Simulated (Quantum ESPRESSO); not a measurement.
**Carriers in KBr**

How do electrons and holes move in KBr? Find the band edges, their curvature and the transport coefficients against doping.

Program: Quantum ESPRESSO 7.5. Level of theory: DFT LDA, scalar-relativistic, plane waves, GBRV ultrasoft pseudopotentials. Results are calculated unless marked as measured.

**1. The structure**

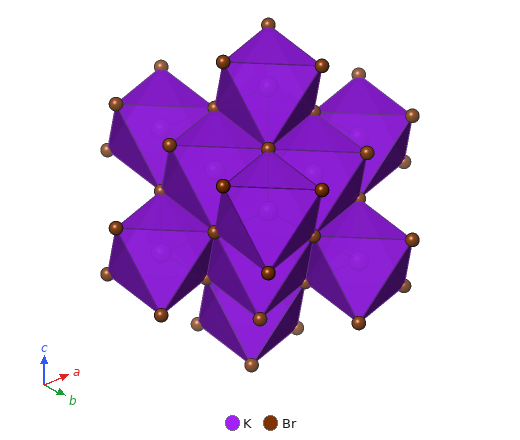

The starting structure, seen from a free direction (potassium purple, bromine brown). This picture shows the conventional cell, with its axes. Some periodic images of atoms are drawn too.

As a file:

```cif
data_structure
_symmetry_space_group_name_H-M 'P 1'
_symmetry_Int_Tables_number 1
_cell_length_a 4.6669
_cell_length_b 4.6669
_cell_length_c 4.6669
_cell_angle_alpha 60.000
_cell_angle_beta 60.000
_cell_angle_gamma 60.000
_cell_volume 71.87
loop_
_atom_site_label
_atom_site_type_symbol
_atom_site_fract_x
_atom_site_fract_y
_atom_site_fract_z
_atom_site_occupancy
K1 K 0.00000 0.00000 0.00000 1
Br2 Br 0.50000 0.50000 0.50000 1
```

**2. A first look on a coarse mesh**

A cheap first run: it tells metal from semiconductor and sets the mesh and the occupations of what follows.

probe.in reads:

```
&CONTROL
  calculation = 'scf'
  prefix      = 'x'
  outdir      = './tmp'
  pseudo_dir  = './pseudo'
  tprnfor     = .true.
  tstress     = .true.
  verbosity   = 'high'
/
&SYSTEM
  ibrav       = 0
  nat         = 2
  ntyp        = 2
  ecutwfc     = 40.0
  ecutrho     = 240.0
  occupations = 'smearing'
  smearing    = 'gaussian'
  degauss     = 0.01
/
&ELECTRONS
  conv_thr         = 1.0d-07
  mixing_beta      = 0.7
  electron_maxstep = 100
/
ATOMIC_SPECIES
 K      39.0983  K.upf
 Br     79.9040  Br.upf
CELL_PARAMETERS angstrom
     0.000000000    3.300000000    3.300000000
     3.300000000    0.000000000    3.300000000
     3.300000000    3.300000000    0.000000000
ATOMIC_POSITIONS crystal
 K      0.000000000   0.000000000   0.000000000
 Br     0.500000000   0.500000000   0.500000000
K_POINTS automatic
 6 6 6 0 0 0
```

On the command line:

```sh
$ OMP_NUM_THREADS=1 mpirun -n 4 pw.x -nk 4 -in probe.in > probe.out
```

Log:

```text
Program PWSCF v.7.5

     This program is part of the open-source Quantum ESPRESSO suite
     for quantum simulation of materials; please cite
         "P. Giannozzi et al., J. Phys.:Condens. Matter 21 395502 (2009);
         "P. Giannozzi et al., J. Phys.:Condens. Matter 29 465901 (2017);
         "P. Giannozzi et al., J. Chem. Phys. 152 154105 (2020);
     in publications or presentations arising from this work. More details at

     Message from routine setup:
     using ibrav=0 with symmetry is DISCOURAGED, use correct ibrav instead

     G-vector sticks info
     --------------------
     sticks:   dense  smooth     PW     G-vecs:    dense   smooth      PW
     Sum        1285     847    253                30467    16529    2733

     Using Slab Decomposition

     bravais-lattice index     =            0
     lattice parameter (alat)  =       8.8192  a.u.
     unit-cell volume          =     485.0298 (a.u.)^3
     number of atoms/cell      =            2
     number of atomic types    =            2
     number of electrons       =        16.00
     number of Kohn-Sham states=           12
     kinetic-energy cutoff     =      40.0000  Ry
     charge density cutoff     =     240.0000  Ry
     scf convergence threshold =      1.0E-07
     mixing beta               =       0.7000
     number of iterations used =            8  plain     mixing
     Exchange-correlation=  SLA  PZ   NOGX NOGC
                           (   1   1   0   0   0   0   0)

     celldm(1)=   8.819172  celldm(2)=   0.000000  celldm(3)=   0.000000
     celldm(4)=   0.000000  celldm(5)=   0.000000  celldm(6)=   0.000000

     crystal axes: (cart. coord. in units of alat)
               a(1) = (   0.000000   0.707107   0.707107 )
               a(2) = (   0.707107   0.000000   0.707107 )
               a(3) = (   0.707107   0.707107   0.000000 )

     reciprocal axes: (cart. coord. in units 2 pi/alat)
               b(1) = ( -0.707107  0.707107  0.707107 )
               b(2) = (  0.707107 -0.707107  0.707107 )
               b(3) = (  0.707107  0.707107 -0.707107 )

     PseudoPot. # 1 for K  read from file:
     ./pseudo/K.upf
     Pseudo is Ultrasoft + core correction, Zval =  9.0
     Using radial grid of  841 points,  6 beta functions with:
                l(1) =   0
                l(2) =   0
                l(3) =   1
                l(4) =   1
                l(5) =   2
                l(6) =   2
     Q(r) pseudized with  6 coefficients,  rinner =    1.500   1.500   1.500
                                                       1.500   1.500

     PseudoPot. # 2 for Br read from file:
     ./pseudo/Br.upf
     Pseudo is Ultrasoft + core correction, Zval =  7.0
     Using radial grid of  879 points,  6 beta functions with:
                l(1) =   0
                l(2) =   0
                l(3) =   1
                l(4) =   1
                l(5) =   2
                l(6) =   2
     Q(r) pseudized with  8 coefficients,  rinner =    1.100   1.100   1.100
                                                       1.100   1.100

     atomic species   valence    mass     pseudopotential
     K                 9.00    39.09830     K ( 1.00)
     Br                7.00    79.90400     Br( 1.00)

     48 Sym. Ops., with inversion, found

                                    s                        frac. trans.

      isym =  1     identity

 cryst.   s( 1) = (     1          0          0      )
                  (     0          1          0      )
                  (     0          0          1      )

 cart.    s( 1) = (  1.0000000 -0.0000000  0.0000000 )
                  ( -0.0000000  1.0000000  0.0000000 )
                  ( -0.0000000  0.0000000  1.0000000 )

      isym =  2     180 deg rotation - cart. axis [0,0,1]

 cryst.   s( 2) = (     0          1         -1      )
                  (     1          0         -1      )
                  (     0          0         -1      )

 cart.    s( 2) = ( -1.0000000  0.0000000  0.0000000 )
                  (  0.0000000 -1.0000000  0.0000000 )
                  (  0.0000000 -0.0000000  1.0000000 )

      isym =  3     180 deg rotation - cart. axis [0,1,0]

 cryst.   s( 3) = (     0         -1          1      )
                  (     0         -1          0      )
                  (     1         -1          0      )

 cart.    s( 3) = ( -1.0000000 -0.0000000 -0.0000000 )
                  (  0.0000000  1.0000000 -0.0000000 )
                  (  0.0000000  0.0000000 -1.0000000 )

      isym =  4     180 deg rotation - cart. axis [1,0,0]

 cryst.   s( 4) = (    -1          0          0      )
                  (    -1          0          1      )
                  (    -1          1          0      )

 cart.    s( 4) = (  1.0000000  0.0000000 -0.0000000 )
                  ( -0.0000000 -1.0000000 -0.0000000 )
                  ( -0.0000000 -0.0000000 -1.0000000 )

      isym =  5     180 deg rotation - cart. axis [1,1,0]

 cryst.   s( 5) = (    -1          0          1      )
[...]
cart.    s( 5) = ( -0.0000000  1.0000000 -0.0000000 )
[...]
isym =  6     180 deg rotation - cart. axis [1,-1,0]

 cryst.   s( 6) = (     0         -1          0      )
[...]
cart.    s( 6) = (  0.0000000 -1.0000000 -0.0000000 )
[...]
isym =  7      90 deg rotation - cart. axis [0,0,-1]

 cryst.   s( 7) = (     0          1          0      )
[...]
cart.    s( 7) = (  0.0000000  1.0000000  0.0000000 )
[...]
isym =  8      90 deg rotation - cart. axis [0,0,1]

 cryst.   s( 8) = (     1          0         -1      )
[...]
cart.    s( 8) = ( -0.0000000 -1.0000000  0.0000000 )
[...]
isym =  9     180 deg rotation - cart. axis [1,0,1]

 cryst.   s( 9) = (    -1          1          0      )
[...]
cart.    s( 9) = (  0.0000000  0.0000000  1.0000000 )
[...]
isym = 10     180 deg rotation - cart. axis [-1,0,1]

 cryst.   s(10) = (     0          0         -1      )
[...]
cart.    s(10) = ( -0.0000000  0.0000000 -1.0000000 )
[...]
isym = 11      90 deg rotation - cart. axis [0,1,0]

 cryst.   s(11) = (     0          0          1      )
[...]
cart.    s(11) = ( -0.0000000 -0.0000000  1.0000000 )
[...]
isym = 12      90 deg rotation - cart. axis [0,-1,0]

 cryst.   s(12) = (     1         -1          0      )
[...]
7.0540   8.7442  10.6369  10.6372

     occupation numbers
     1.0000   1.0000   1.0000   1.0000   1.0000   1.0000   1.0000   1.0000
     0.0000   0.0000   0.0000   0.0000

          k = 0.2357 0.0000-0.0000 (  2061 PWs)   bands (ev):

   -26.6454 -11.5901 -10.3230 -10.3230 -10.2479   0.3217   0.7195   0.7195
     5.6644   7.5185   8.8586   8.8586

     occupation numbers
     1.0000   1.0000   1.0000   1.0000   1.0000   1.0000   1.0000   1.0000
     0.0000   0.0000   0.0000   0.0000

          k = 0.3536 0.1179-0.1179 (  2059 PWs)   bands (ev):

   -26.6428 -11.6192 -10.3294 -10.3277 -10.2033  -0.0375   0.5412   0.5940
     6.6263   7.4116   9.5500   9.6203

     occupation numbers
     1.0000   1.0000   1.0000   1.0000   1.0000   1.0000   1.0000   1.0000
     0.0000   0.0000   0.0000   0.0000

          k =-0.2357-0.4714 0.4714 (  2070 PWs)   bands (ev):

   -26.6408 -11.6507 -10.3381 -10.3281 -10.1543  -0.2740   0.3725   0.4725
     7.2511   8.3194   9.7886  10.1244

     occupation numbers
     1.0000   1.0000   1.0000   1.0000   1.0000   1.0000   1.0000   1.0000
     0.0000   0.0000   0.0000   0.0000

          k =-0.1179-0.3536 0.3536 (  2071 PWs)   bands (ev):

   -26.6413 -11.6552 -10.3454 -10.3197 -10.1460  -0.2387   0.4117   0.4691
     7.2306   8.2408   9.5992   9.6459

     occupation numbers
     1.0000   1.0000   1.0000   1.0000   1.0000   1.0000   1.0000   1.0000
     0.0000   0.0000   0.0000   0.0000

          k = 0.0000-0.2357 0.2357 (  2071 PWs)   bands (ev):

[...]
occupation numbers
[...]
k = 0.4714 0.0000-0.0000 (  2064 PWs)   bands (ev):

[...]
occupation numbers
[...]
k =-0.1179-0.5893 0.5893 (  2074 PWs)   bands (ev):

[...]
occupation numbers
[...]
k =-0.0000-0.4714 0.4714 (  2079 PWs)   bands (ev):

[...]
occupation numbers
[...]
k =-0.7071 0.0000 0.0000 (  2068 PWs)   bands (ev):

   -26.6394 -11.4543 -10.4131 -10.3526 -10.3526  -0.0418   0.5134   0.5134
     6.3773   7.6671   9.9496  10.0165

     occupation numbers
     1.0000   1.0000   1.0000   1.0000   1.0000   1.0000   1.0000   1.0000
     0.0000   0.0000   0.0000   0.0000

          k =-0.2357-0.4714 0.7071 (  2071 PWs)   bands (ev):

   -26.6408 -11.5972 -10.3564 -10.3370 -10.2096  -0.1055   0.4161   0.4489
     7.3650   7.5331   9.4122  10.3417

     occupation numbers
     1.0000   1.0000   1.0000   1.0000   1.0000   1.0000   1.0000   1.0000
     0.0000   0.0000   0.0000   0.0000

          k =-0.1179-0.3536 0.5893 (  2072 PWs)   bands (ev):

   -26.6398 -11.5848 -10.3671 -10.3532 -10.2052  -0.0640   0.2549   0.3940
     7.7111   8.1113   9.0662   9.7065

     occupation numbers
     1.0000   1.0000   1.0000   1.0000   1.0000   1.0000   1.0000   1.0000
     0.0000   0.0000   0.0000   0.0000

          k =-0.7071 0.2357 0.0000 (  2090 PWs)   bands (ev):

   -26.6394 -11.5188 -10.3985 -10.3678 -10.2602   0.0676   0.3079   0.3396
     7.1175   8.4124   8.8085   9.7991

     occupation numbers
     1.0000   1.0000   1.0000   1.0000   1.0000   1.0000   1.0000   1.0000
     0.0000   0.0000   0.0000   0.0000

     the Fermi energy is     1.9963 ev

!    total energy              =    -103.77743876 Ry
     estimated scf accuracy    <       0.00000002 Ry
     smearing contrib. (-TS)   =      -0.00000000 Ry
     internal energy E=F+TS    =    -103.77743876 Ry

     The total energy is F=E-TS. E is the sum of the following terms:
     one-electron contribution =     -29.56213863 Ry
     hartree contribution      =      19.34583560 Ry
     xc contribution           =     -34.76326054 Ry
     ewald contribution        =     -58.79787518 Ry

     convergence has been achieved in   7 iterations

     Forces acting on atoms (cartesian axes, Ry/au):

     atom    1 type  1   force =    -0.00000000    0.00000000   -0.00000000
     atom    2 type  2   force =    -0.00000000   -0.00000000    0.00000000
     The non-local contrib.  to forces
     atom    1 type  1   force =     0.00000000   -0.00000000   -0.00000000
     atom    2 type  2   force =    -0.00000000    0.00000000   -0.00000000
     The ionic contribution  to forces
     atom    1 type  1   force =     0.00000000    0.00000000    0.00000000
     atom    2 type  2   force =     0.00000000   -0.00000000    0.00000000
     The local contribution  to forces
     atom    1 type  1   force =     0.00000000    0.00000000    0.00000000
     atom    2 type  2   force =    -0.00000000   -0.00000000   -0.00000000
     The core correction contribution to forces
     atom    1 type  1   force =    -0.00000000    0.00000000    0.00000000
     atom    2 type  2   force =    -0.00000000    0.00000000   -0.00000000
     The Hubbard contrib.    to forces
     atom    1 type  1   force =     0.00000000    0.00000000    0.00000000
     atom    2 type  2   force =     0.00000000    0.00000000    0.00000000
     The SCF correction term to forces
     atom    1 type  1   force =     0.00000000   -0.00000000   -0.00000000
     atom    2 type  2   force =     0.00000000   -0.00000000   -0.00000000

     Total force =     0.000000     Total SCF correction =     0.000000

     Computing stress (Cartesian axis) and pressure

          total   stress  (Ry/bohr**3)                   (kbar)     P=      -22.39
  -0.00015220   0.00000000  -0.00000000          -22.39        0.00       -0.00
  -0.00000000  -0.00015220  -0.00000000           -0.00      -22.39       -0.00
   0.00000000   0.00000000  -0.00015220            0.00        0.00      -22.39

     kinetic stress (kbar)   5474.58      0.00      0.00
                                0.00   5474.58      0.00
                                0.00      0.00   5474.58

     local   stress (kbar)   -834.95     -0.00      0.00
                               -0.00   -834.95      0.00
                                0.00      0.00   -834.95

     nonloc. stress (kbar)    964.79      0.00      0.00
                                0.00    964.79      0.00
                                0.00      0.00    964.79

     hartree stress (kbar)   1955.80     -0.00      0.00
                               -0.00   1955.80      0.00
                                0.00      0.00   1955.80

     exc-cor stress (kbar)   4730.38      0.00      0.00
                                0.00   4730.38      0.00
                                0.00      0.00   4730.38

     corecor stress (kbar)  -6368.71     -0.00     -0.00
                               -0.00  -6368.71     -0.00
                               -0.00     -0.00  -6368.71

     ewald   stress (kbar)  -5944.28      0.00      0.00
                                0.00  -5944.28      0.00
                                0.00      0.00  -5944.28

     hubbard stress (kbar)      0.00      0.00      0.00
                                0.00      0.00      0.00
                                0.00      0.00      0.00

     DFT-D   stress (kbar)      0.00      0.00      0.00
[...]
XDM     stress (kbar)      0.00      0.00      0.00
[...]
dft-nl  stress (kbar)      0.00      0.00      0.00
                                0.00      0.00      0.00
                                0.00      0.00      0.00

     TS-vdW  stress (kbar)      0.00      0.00      0.00
                                0.00      0.00      0.00
                                0.00      0.00      0.00

     MDB     stress (kbar)      0.00      0.00      0.00
                                0.00      0.00      0.00
                                0.00      0.00      0.00

     3D-RISM stress (kbar)      0.00      0.00      0.00
                                0.00      0.00      0.00
                                0.00      0.00      0.00

     Writing all to output data dir ./tmp/x.save/ :
     XML data file, charge density, pseudopotentials, collected wavefunctions

   JOB DONE.
```

The job ended after 4 s (4 MPI ranks of Arm Neoverse V1, shared host; peak memory 0.08 GiB; 16 s of CPU time).

This step gave:

* free energy: -1411.9640 eV
* energy per atom: -705.9820 eV
* volume per atom: 35.94 Å³
* pressure: -2.239 GPa
* gap on the ground-state mesh: 4.028 eV

The cell starts stretched (-2.2 GPa), and the mesh shows a gap of 4.03 eV.

(Continued in part 2 of 5.)

[Launcher and loader lines and one remark on files are left out of these logs.]

[Logs are printed without paths, hosts, clocks, repeated set-up lines and the standing remarks that a program may print on its own settings, such as how far it seeks lower states.]

[Hosts, paths, dates, database ids (printed as entryN), source tags and the programs' standing remarks are cut or masked in the printed files.]
